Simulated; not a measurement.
# AlH3+ (doublet): one geometry, many settings at distance Al1–H3 = 1.560 Å

Aim: run AlH3+ (doublet) at one geometry under a spread of methods and options, and see what each costs and gives.

Computed with an electronic-structure code, Gaussian basis. Level: the settings change from run to run.

39 further runs of the same task are left out: 20 for a known fault of the program, 14 that didn't finish, 5 set aside as unsound or not needed.

## 1. The system

The geometry derives from a PBE0/def2-TZVP stationary point (not a proven minimum). One bond is set to the value named and the two fragments are kept rigid.

4 atoms, charge 1, spin multiplicity 2.

Atoms are counted from 1 here; the program's logs count them from 0.

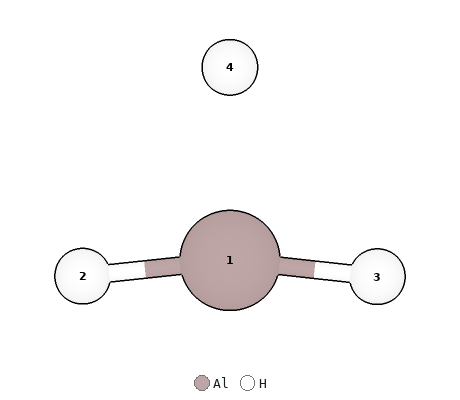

The geometry (aluminium light grey, hydrogen white); atoms are numbered from 1 in the order of the file.

## 2. CCSD(T) on UHF/def2-mTZVP

Contents of in.yaml:

```yaml
crystal:
  periodic: [false, false, false]
  atoms:
    - {symbol: Al, position_ang: [0.000000, 0.057143, 0.000000]}
    - {symbol: H, position_ang: [0.000000, 0.226182, -1.551199]}
    - {symbol: H, position_ang: [0.000000, 0.226189, 1.551197]}
    - {symbol: H, position_ang: [0.000000, -1.982029, 0.000004]}
basis:
  gaussian: {orbitals: def2-mTZVP, point_charges: [{charge: -1.00, position_ang: [3.559, -0.116, -0.132]}]}
total_charge: 1
magnetization: {spin_polarized: true, initial_magnetization: 1}
correlation: {method: ccsd_t, electrons: outside_noble_gas}
output: {forces: true}
```

Started as:

```sh
dft run in.yaml --threads 1 --pin off --events-out ev --progress --plain --max-ram 2393MiB
```

Log (excerpt; [...] marks lines left out):

```text
Functional definition: HF
  name "HF"
  cite "Fock, Z. Phys. 61, 126 (1930) doi:10.1007/BF01340294"
  parent pbe
[...]
303 factors; integrals over basis functions are off by at most 6.5e-4 eV
[...]
mean field -6624.17618681 eV, -243.4339848374 hartree, gradient 1.1e-6 eV, S^2 0.752790; 0 other end points of the search recorded, 0 dependent functions left out
5 core orbitals not correlated: weight in the atoms' cores, before any rotation towards them, 1.000 or more for the frozen orbitals, at most 0.000 for the correlated occupied ones
reference -6624.17618681 eV, -243.4339848374 hartree; 3, 2 occupied and 23, 24 virtual orbitals, 303 factors
second order -1.01483176 eV of doubles, -0.00000000 eV of singles
cycle   1  -1.26401492 eV  change   -2.5e-1 eV  update   4.6e-2
[...]
cycle  13  -1.41858034 eV  change    1.4e-6 eV  update   9.2e-7
perturbative correction -0.01725657 eV, -0.0006341671 hartree
[...]
Total energy: -6625.61202371 eV, -243.4867508703 hartree
Atom 0 at     0.000000     0.057143     0.000000 Å, force     1.782693     0.119699    -0.055496 eV/Å
Atom 1 at     0.000000     0.226182    -1.551199 Å, force    -0.268308     0.002240    -0.095358 eV/Å
Atom 2 at     0.000000     0.226189     1.551197 Å, force    -0.250226     0.001514     0.097610 eV/Å
Atom 3 at     0.000000    -1.982029     0.000004 Å, force     0.047872    -0.135225    -0.003299 eV/Å
Dipole moment:     0.137392    -0.140736    -0.008255 e Å
```

Run time: 0.72 s. Hardware: 1 thread of Arm Neoverse V1, shared host.

From the report: ⟨S²⟩ of the determinant 0.753 (pure doublet: 0.75); correlation -1.4358 eV; T1 0.017; largest double amplitude 0.04.

## 3. MRCISD+Q(relaxed)(5,4)/6-31G

Contents of in.yaml:

```yaml
crystal:
  periodic: [false, false, false]
  atoms:
    - {symbol: Al, position_ang: [0.000000, 0.057143, 0.000000]}
    - {symbol: H, position_ang: [0.000000, 0.226182, -1.551199]}
    - {symbol: H, position_ang: [0.000000, 0.226189, 1.551197]}
    - {symbol: H, position_ang: [0.000000, -1.982029, 0.000004]}
basis:
  gaussian: {orbitals: 6-31G}
total_charge: 1
magnetization: {spin_polarized: false, initial_magnetization: 1}
correlation: {method: fic_mrcisd_q_relaxed, electrons: all, active_space: {window: {electrons: 5, orbitals: 4}}}
```

The command is unchanged.

Log (excerpt; [...] marks lines left out):

```text
Functional definition: HF
  name "HF"
  cite "Fock, Z. Phys. 61, 126 (1930) doi:10.1007/BF01340294"
  parent pbe
[...]
234 factors; integrals over basis functions are off by at most 1.4e-4 eV
[...]
mean field -6618.94636611 eV, -243.2417924714 hartree, gradient 9.7e-7 eV, S^2 0.750000; 0 other end points of the search recorded, 0 dependent functions left out
reference -6618.94636611 eV, -243.2417924714 hartree; 8, 7 occupied and 11, 12 virtual orbitals, 234 factors
state -6619.41828094 eV, -243.2591350217 hartree
contracted CI cycle   1: correlation -0.00000000 eV, -0.0000000000 hartree, residual 6.84e0 eV
contracted CI cycle   2: correlation -0.75737111 eV, -0.0278328748 hartree, residual 2.67e0 eV
contracted CI cycle   3: correlation -0.84357263 eV, -0.0310007222 hartree, residual 8.45e-1 eV
contracted CI cycle   4: correlation -0.85868044 eV, -0.0315559240 hartree, residual 4.88e-1 eV
contracted CI cycle   5: correlation -0.86267956 eV, -0.0317028889 hartree, residual 1.62e-1 eV
contracted CI cycle   6: correlation -0.86318287 eV, -0.0317213854 hartree, residual 7.57e-2 eV
contracted CI cycle   7: correlation -0.86328318 eV, -0.0317250718 hartree, residual 3.01e-2 eV
contracted CI cycle   8: correlation -0.86330296 eV, -0.0317257985 hartree, residual 1.39e-2 eV
contracted CI cycle   9: correlation -0.86330701 eV, -0.0317259475 hartree, residual 6.52e-3 eV
contracted CI cycle  10: correlation -0.86330806 eV, -0.0317259859 hartree, residual 3.31e-3 eV
contracted CI cycle  11: correlation -0.86330830 eV, -0.0317259949 hartree, residual 1.50e-3 eV
state -6619.41828094 eV, -243.2591350217 hartree; corrected -6620.30519278 eV, -243.2917284305 hartree
Total energy: -6620.30519278 eV, -243.2917284305 hartree
```

Run time: 0.51 s. Hardware: 1 thread of Arm Neoverse V1, shared host.

From the report: 24 determinants; active occupations 2.00, 1.97, 1.00, 0.03.

## 4. MP2 on ROHF/6-31G

in.yaml: that of step 3 with these lines changed.

```diff
@@ -11,2 +11,3 @@
 magnetization: {spin_polarized: false, initial_magnetization: 1}
-correlation: {method: fic_mrcisd_q_relaxed, electrons: all, active_space: {window: {electrons: 5, orbitals: 4}}}
+correlation: {method: mp2, electrons: all}
+output: {forces: true}
```

Launched as before.

Log (excerpt; [...] marks lines left out):

```text
Functional definition: HF
  name "HF"
  cite "Fock, Z. Phys. 61, 126 (1930) doi:10.1007/BF01340294"
  parent pbe
[...]
234 factors; integrals over basis functions are off by at most 1.4e-4 eV
[...]
mean field -6618.94636611 eV, -243.2417924714 hartree, gradient 9.7e-7 eV, S^2 0.750000; 0 other end points of the search recorded, 0 dependent functions left out
[...]
reference -6618.94636611 eV, -243.2417924714 hartree; 8, 7 occupied and 11, 12 virtual orbitals, 234 factors
second order -0.91931488 eV of doubles, -0.00900377 eV of singles
[...]
Total energy: -6619.87468476 eV, -243.2759075526 hartree
Atom 0 at     0.000000     0.057143     0.000000 Å, force     0.000000     0.610578    -0.000001 eV/Å
Atom 1 at     0.000000     0.226182    -1.551199 Å, force    -0.000000    -0.044919    -0.195351 eV/Å
Atom 2 at     0.000000     0.226189     1.551197 Å, force    -0.000000    -0.044918     0.195351 eV/Å
Atom 3 at     0.000000    -1.982029     0.000004 Å, force     0.000000    -0.520741     0.000001 eV/Å
Dipole moment:     0.000000    -0.116629     0.000000 e Å
```

Run time: 0.18 s. Hardware: 1 thread of Arm Neoverse V1, shared host.

## 5. CCSD on UHF/def2-SVPD

in.yaml: that of step 4 with these lines changed.

```diff
@@ -8,6 +8,5 @@
 basis:
-  gaussian: {orbitals: 6-31G}
+  gaussian: {orbitals: def2-SVPD}
 total_charge: 1
-magnetization: {spin_polarized: false, initial_magnetization: 1}
-correlation: {method: mp2, electrons: all}
-output: {forces: true}
+magnetization: {spin_polarized: true, initial_magnetization: 1}
+correlation: {method: ccsd, electrons: valence, diis_vectors: 2}
```

Launched as before.

Log (excerpt; [...] marks lines left out):

```text
Functional definition: HF
  name "HF"
  cite "Fock, Z. Phys. 61, 126 (1930) doi:10.1007/BF01340294"
  parent pbe
[...]
449 factors; integrals over basis functions are off by at most 1.2e-3 eV
[...]
mean field -6617.95217827 eV, -243.2052567423 hartree, gradient 2.3e-6 eV, S^2 0.753229; 1 other end points of the search recorded, 0 dependent functions left out
determinant -6617.95217827 eV, -243.2052567423 hartree, with singles and doubles -6619.99048540 eV, -243.2801631476 hartree
determinant -6614.45472660 eV, -243.0767277642 hartree, with singles and doubles -6616.78119751 eV, -243.1622239932 hartree
5 core orbitals not correlated: weight in the atoms' cores, before any rotation towards them, 1.000 or more for the frozen orbitals, at most 0.000 for the correlated occupied ones
reference -6617.95217827 eV, -243.2052567423 hartree; 3, 2 occupied and 40, 41 virtual orbitals, 449 factors
second order -1.49921043 eV of doubles, -0.00000000 eV of singles
cycle   1  -2.00108227 eV  change   -1.1e-1 eV  update   1.5e-2
[...]
cycle  12  -2.00867755 eV  change    1.8e-6 eV  update   2.9e-6
Total energy: -6619.96085582 eV, -243.2790742808 hartree
```

Run time: 0.84 s. Hardware: 1 thread of Arm Neoverse V1, shared host.

From the report: ⟨S²⟩ of the determinant 0.753 (pure doublet: 0.75); correlation -2.0087 eV; T1 0.015; largest double amplitude 0.05.

## 6. BCCD(T) on ROHF/def2-TZVP

in.yaml: that of step 5 with these lines changed.

```diff
@@ -8,5 +8,6 @@
 basis:
-  gaussian: {orbitals: def2-SVPD}
+  gaussian: {orbitals: def2-TZVP}
 total_charge: 1
-magnetization: {spin_polarized: true, initial_magnetization: 1}
-correlation: {method: ccsd, electrons: valence, diis_vectors: 2}
+magnetization: {spin_polarized: false, initial_magnetization: 1}
+correlation: {method: bccd_t, electrons: valence}
+output: {forces: true}
```

Same command.

Log (excerpt; [...] marks lines left out):

```text
Functional definition: HF
  name "HF"
  cite "Fock, Z. Phys. 61, 126 (1930) doi:10.1007/BF01340294"
  parent pbe
[...]
377 factors; integrals over basis functions are off by at most 1.8e-3 eV
[...]
mean field -6620.19732394 eV, -243.2877643238 hartree, gradient 2.1e-6 eV, S^2 0.750000; 0 other end points of the search recorded, 0 dependent functions left out
5 core orbitals not correlated: weight in the atoms' cores, before any rotation towards them, 1.000 or more for the frozen orbitals, at most 0.000 for the correlated occupied ones
reference -6620.19732394 eV, -243.2877643238 hartree; 3, 2 occupied and 47, 48 virtual orbitals, 377 factors
second order -1.59092974 eV of doubles, -0.00881177 eV of singles
cycle   1  -1.95222477 eV  change   -3.5e-1 eV  update   5.0e-2
[...]
cycle  11  -2.11971011 eV  change   -1.5e-6 eV  update   2.5e-6
perturbative correction -0.02755471 eV, -0.0010126169 hartree
[...]
Total energy: -6622.34458875 eV, -243.3666748503 hartree
Atom 0 at     0.000000     0.057143     0.000000 Å, force     0.000000     0.076360    -0.000000 eV/Å
Atom 1 at     0.000000     0.226182    -1.551199 Å, force    -0.000000     0.001119     0.089331 eV/Å
Atom 2 at     0.000000     0.226189     1.551197 Å, force    -0.000000     0.001118    -0.089331 eV/Å
Atom 3 at     0.000000    -1.982029     0.000004 Å, force    -0.000000    -0.078597     0.000000 eV/Å
Dipole moment:    -0.000000    -0.192636     0.000000 e Å
```

Wall time 3.2 s (1 thread of Arm Neoverse V1, shared host).

From the report: correlation -2.1473 eV; largest double amplitude 0.05.

## 7. BCCD(T) on UHF/def2-TZVP

in.yaml: that of step 6 with these lines changed.

```diff
@@ -10,4 +10,4 @@
 total_charge: 1
-magnetization: {spin_polarized: false, initial_magnetization: 1}
-correlation: {method: bccd_t, electrons: valence}
+magnetization: {spin_polarized: true, initial_magnetization: 1}
+correlation: {method: bccd_t, electrons: valence, diis_vectors: 4}
 output: {forces: true}
```

Launched as before.

Log (excerpt; [...] marks lines left out):

```text
Functional definition: HF
  name "HF"
  cite "Fock, Z. Phys. 61, 126 (1930) doi:10.1007/BF01340294"
  parent pbe
[...]
377 factors; integrals over basis functions are off by at most 1.8e-3 eV
[...]
mean field -6620.21408423 eV, -243.2883802532 hartree, gradient 6.1e-6 eV, S^2 0.753249; 1 other end points of the search recorded, 0 dependent functions left out
determinant -6620.21408423 eV, -243.2883802532 hartree, with singles and doubles -6622.36469909 eV, -243.3674138914 hartree
determinant -6616.72839221 eV, -243.1602834342 hartree, with singles and doubles -6619.15716291 eV, -243.2495391113 hartree
5 core orbitals not correlated: weight in the atoms' cores, before any rotation towards them, 1.000 or more for the frozen orbitals, at most 0.000 for the correlated occupied ones
reference -6620.21408423 eV, -243.2883802532 hartree; 3, 2 occupied and 47, 48 virtual orbitals, 377 factors
second order -1.58886289 eV of doubles, -0.00000000 eV of singles
cycle   1  -2.09556849 eV  change   -1.4e-1 eV  update   1.7e-2
[...]
cycle  11  -2.10300505 eV  change   -6.2e-8 eV  update   1.1e-6
perturbative correction -0.02755625 eV, -0.0010126736 hartree
[...]
Total energy: -6622.34464553 eV, -243.3666769368 hartree
Atom 0 at     0.000000     0.057143     0.000000 Å, force     0.000000     0.076028    -0.000000 eV/Å
Atom 1 at     0.000000     0.226182    -1.551199 Å, force    -0.000000     0.001155     0.089298 eV/Å
Atom 2 at     0.000000     0.226189     1.551197 Å, force     0.000000     0.001155    -0.089298 eV/Å
Atom 3 at     0.000000    -1.982029     0.000004 Å, force    -0.000000    -0.078338     0.000000 eV/Å
Dipole moment:     0.000000    -0.192619     0.000000 e Å
```

Wall time 3.3 s (1 thread of Arm Neoverse V1, shared host).

From the report: ⟨S²⟩ of the determinant 0.753 (pure doublet: 0.75); correlation -2.1306 eV; largest double amplitude 0.05.

## 8. All runs side by side

```tsv
level	correlated	functions	energy (eV)	time
CCSD(T) on UHF/def2-mTZVP (beside a point charge)	outside noble gas	31	-6625.6120	0.72 s
MRCISD+Q(relaxed)(5,4)/6-31G	all	19	-6620.3052	0.51 s
MP2 on ROHF/6-31G	all	19	-6619.8747	0.18 s
CCSD on UHF/def2-SVPD	valence	48	-6619.9609	0.84 s
BCCD(T) on ROHF/def2-TZVP	valence	55	-6622.3446	3.2 s
BCCD(T) on UHF/def2-TZVP	valence	55	-6622.3446	3.3 s
```

## 9. Summary of results

| quantity | value |
| --- | --- |
| runs | 6 |
| quickest | MP2 on ROHF/6-31G, 0.18 s |
| slowest | BCCD(T) on UHF/def2-TZVP, 3.3 s |

**Reading.** Total energies in different bases, with other cores or another treatment of relativity can't be set against each other. BCCD(T) on UHF/def2-TZVP took 19 times as long as MP2 on ROHF/6-31G; the jobs differ in more than the method.
